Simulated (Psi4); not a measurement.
**BrF (bromine fluoride): a chain of runs**

Wanted: a geometry optimisation (B3LYP/def2-SVP), then the harmonic vibrations of BrF (bromine fluoride). Input form: a Python script.

The calculation is run with Psi4 1.11.

**Experimental background.**

From NIST CCCBDB, for the gas: dipole moment 1.42 D.

The results are compared with them further down.

## Step 1: The molecule

BrF has 2 atoms, charge 0, and is taken as a singlet. SMILES: `FBr`. Geometry: relaxed at GFN2-xTB. The run starts from this shape.

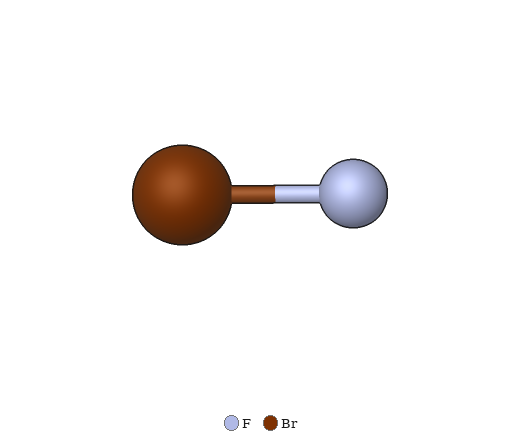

The structure, seen from a chosen angle (fluorine light blue, bromine brown).

## Step 2: A structure relaxation at B3LYP/def2-SVP (density fitting) (run 1)

File run.py:

```python
import psi4

psi4.set_memory('1600 MB')
psi4.set_num_threads(1)
psi4.set_output_file('psi4.out', False)

mol = psi4.geometry("""
0 1
F      0.00000000     0.00000000     0.00000000
Br     0.00000000     0.00000000     3.40139364
units au
""")

psi4.set_options(dict(geom_maxiter=60))

E = psi4.optimize('b3lyp/def2-SVP')
print(f'b3lyp/def2-SVP energy: {E:.10f} Eh')
print(mol.to_string(dtype='xyz', units='Angstrom'))
```

Command:

```console
$ python run.py
```

psi4.out:

```text
[...]
  Running in c2v symmetry.
[...]
  Nuclear repulsion =   92.609098898650259
[...]
  Multiplicity = 1
[...]
  Nalpha       = 22
  Nbeta        = 22
[...]
    Number of basis functions: 46
[...]
   @DF-RKS iter   1: -2673.31892011960190   -1.42848e+00   4.89780e-02 ADIIS/DIIS
[...]
   @DF-RKS iter   8: -2673.56073328927323    1.36424e-12   5.14686e-09 DIIS
[...]
    Orbital Energies [Eh]
    ---------------------
    Doubly Occupied:
       1A1  -482.859709     2A1   -62.540182     3A1   -56.374888
       1B1   -56.367847     1B2   -56.367847     4A1   -24.710240
       5A1    -8.758164     6A1    -6.598645     2B2    -6.574712
       2B1    -6.574712     7A1    -2.711204     3B2    -2.704566
       3B1    -2.704566     1A2    -2.685777     8A1    -2.685777
       9A1    -1.173097    10A1    -0.790732    11A1    -0.495636
       4B1    -0.447827     4B2    -0.447827     5B2    -0.308931
       5B1    -0.308931
[...]
  @DF-RKS Final Energy: -2673.56073328927323
   => Energetics <=
    Nuclear Repulsion Energy =             93.1193564176951583
    One-Electron Energy =               -3905.4210037115699379
    Two-Electron Energy =                1220.6125907746543362
    DFT Exchange-Correlation Energy =     -81.8716767700531847
    Empirical Dispersion Energy =           0.0000000000000000
    VV10 Nonlocal Energy =                  0.0000000000000000
    Total Energy =                      -2673.5607332892736849
[...]
 Multipole Moments:
 ------------------------------------------------------------------------------------
     Multipole            Electronic (a.u.)      Nuclear  (a.u.)        Total (a.u.)
 ------------------------------------------------------------------------------------
 L = 1.  Multiply by 2.5417464519 to convert [e a0] to [Debye]
 Dipole X            :          0.0000000            0.0000000            0.0000000
 Dipole Y            :          0.0000000            0.0000000            0.0000000
 Dipole Z            :          2.2030577           -1.5657140            0.6373437
 Magnitude           :                                                    0.6373437
[...]
  -Total Gradient:
     Atom            X                  Y                   Z
    ------   -----------------  -----------------  -----------------
       1        0.000000000000     0.000000000000    -0.000218477570
       2       -0.000000000000     0.000000000000     0.000333978648
[...]
    Final optimized geometry and variables:
    Molecular point group: c2v
    Full point group: C_inf_v
    Geometry (in Bohr), charge = 0, multiplicity = 1:
    F            0.000000000000     0.000000000000    -2.726412518522
    BR           0.000000000000     0.000000000000     0.656342819553
```

On the terminal:

```text
Optimizer: Optimization complete!
b3lyp/def2-SVP energy: -2673.5607332893 Eh
2
0 1 BrF
F                     0.000000000000     0.000000000000    -1.442755371687
Br                    0.000000000000     0.000000000000     0.347321662494
```

Run time: 6.6 s. Hardware: 1 thread of Intel Xeon Platinum 8259CL at 2.50GHz (Skylake/Cascade Lake), shared host; peak memory 0.28 GiB.

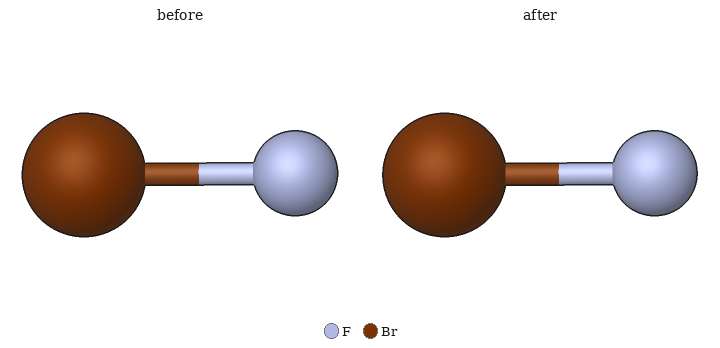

Before and after, at one scale.

After the run. Bond lengths: F1–Br2 1.790 Å.

## Step 3: The harmonic vibrations at B3LYP/def2-SVP (density fitting) (run 2)

File run.py:

```python
import psi4

psi4.set_memory('1600 MB')
psi4.set_num_threads(1)
psi4.set_output_file('psi4.out', False)

molecule = psi4.geometry("""
F
Br 1 1.790077
""")

psi4.set_options({
    'basis': 'def2-SVP',
    'reference': 'rks',
    't': 298.15,
    'rotational_symmetry_number': 1,
})

result = psi4.frequency('b3lyp')
print(f'b3lyp energy: {result:.10f} Eh')
```

Command:

```console
$ python run.py
```

psi4.out, cut to the lines that bear on the results:

```text
[...]
  Running in c2v symmetry.
[...]
  Nuclear repulsion =   93.119358195792699
[...]
  Multiplicity = 1
[...]
  Nalpha       = 22
  Nbeta        = 22
[...]
    Number of basis functions: 46
[...]
   @DF-RKS iter   1: -2673.31876803955402   -1.41864e+00   4.89958e-02 DIIS/ADIIS
[...]
  Running in cs symmetry.
[...]
   @DF-RKS iter  10: -2673.56073329004812    4.54747e-13   1.21690e-09 DIIS
[...]
  @DF-RKS Final Energy: -2673.56073329004812
   => Energetics <=
    Nuclear Repulsion Energy =             93.1193515526940416
    One-Electron Energy =               -3905.4209964761766969
    Two-Electron Energy =                1220.6125884091270564
    DFT Exchange-Correlation Energy =     -81.8716767756924071
    Empirical Dispersion Energy =           0.0000000000000000
    VV10 Nonlocal Energy =                  0.0000000000000000
    Total Energy =                      -2673.5607332900481197
[...]
 Multipole Moments:
 ------------------------------------------------------------------------------------
     Multipole            Electronic (a.u.)      Nuclear  (a.u.)        Total (a.u.)
 ------------------------------------------------------------------------------------
 L = 1.  Multiply by 2.5417464519 to convert [e a0] to [Debye]
 Dipole X            :          0.0000000            0.0000000            0.0000000
 Dipole Y            :          0.0008322           -0.0005914            0.0002407
 Dipole Z            :          2.2030577           -1.5657140            0.6373438
 Magnitude           :                                                    0.6373438
[...]
  -Total Gradient:
     Atom            X                  Y                   Z
    ------   -----------------  -----------------  -----------------
       1        0.000000000000    -0.000000082543    -0.000218525200
       2        0.000000000000     0.000000126171     0.000334026369
[...]
  ==> Harmonic Vibrational Analysis <==
[...]
  Freq [cm^-1]                 660.4788
[...]
  IR activ [km/mol]            16.0654
[...]
  Total E_0, Enthalpy at 0 [K]                                                        -2673.55922861 [Eh]
[...]
  Total H, Enthalpy at  298.15 [K]                                                    -2673.55579437 [Eh]
[...]
  Total G, Gibbs energy at  298.15 [K]                                                -2673.58179427 [Eh]
[...]
```

On the terminal:

```text
b3lyp energy: -2673.5607332911 Eh
```

Run time: 14 s. Hardware: 1 thread of Intel Xeon Platinum 8259CL at 2.50GHz (Skylake/Cascade Lake), shared host; peak memory 0.32 GiB.

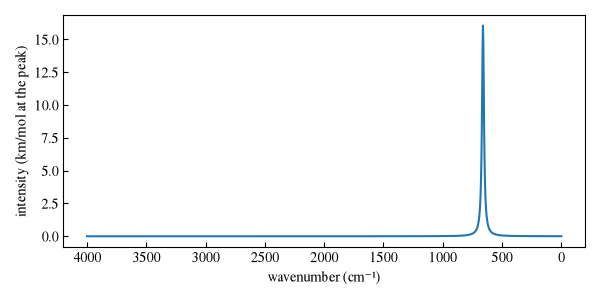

Harmonic infrared spectrum, unscaled, lines broadened by 10 cm⁻¹.

## Step 4: Outcome

| quantity | value |
| --- | --- |
| run 1, B3LYP/def2-SVP: total energy at the end | -2673.56073 Eh |
| run 1, B3LYP/def2-SVP: dipole moment | 1.62 D |
| run 1, B3LYP/def2-SVP: HOMO energy | -8.41 eV |
| run 1, B3LYP/def2-SVP: LUMO energy | -3.57 eV |
| run 1, B3LYP/def2-SVP: HOMO–LUMO gap | 4.83 eV |
| run 1, B3LYP/def2-SVP: bond length | 1.790 Å |
| run 2, B3LYP/def2-SVP: harmonic wavenumber | 660 cm⁻¹ |
| run 2, B3LYP/def2-SVP: zero-point energy | 4.0 kJ/mol |
| run 2, B3LYP/def2-SVP: ideal-gas entropy at 298.15 K (symmetry number 1 as used) | 54.7 cal/(mol K) |

The optimisation (run 1, B3LYP/def2-SVP) took 2 steps and changed the energy by -0.001 eV. The one mode (run 2, B3LYP/def2-SVP) is real, so the shape is a minimum at this level. The measured dipole moment is 1.42 D (NIST CCCBDB); the computed value is 0.20 D (14 %) too high.
